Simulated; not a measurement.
# Structure of ThTe

ThTe (space group Pm3̄m, No. 221), a = 3.846 Å. This is the relaxed structure, by r²SCAN with rVV10 dispersion.

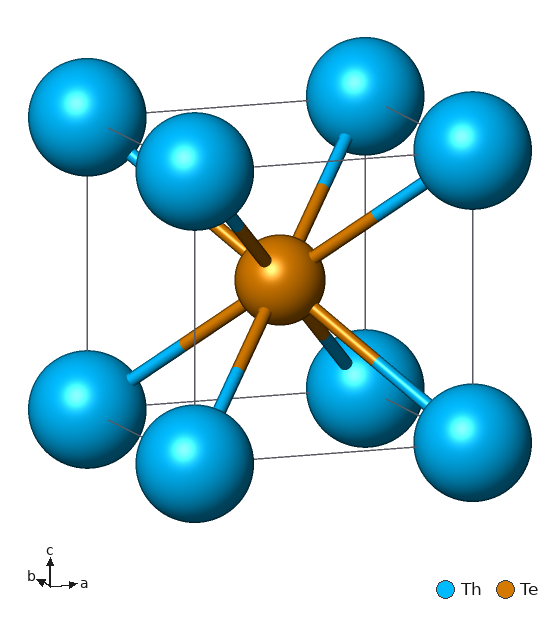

The picture shows more atoms than one cell owns: a corner is shared by eight cells, an edge by four and a face by two. That gives:

| element | place | drawn | share of each | atoms |
| --- | --- | --- | --- | --- |
| Th | at a corner | 8 | 1/8 | 1 |
| Te | inside | 1 | 1 | 1 |

So the cell holds 1 Th and 1 Te, which is one formula unit of ThTe.

Its volume is 56.91 Å³ and the atoms in it weigh 359.64 u, so the density is 359.64 × 1.6605 / 56.91 = 10.49 g/cm³.

Measured cost: 11 s on 2 threads of Intel Xeon 6975P-C (Granite Rapids), shared host (cell relaxation, r2SCAN+rVV10, ThTe, 2 atoms, k-mesh 9×9×9, cutoff 500 eV).
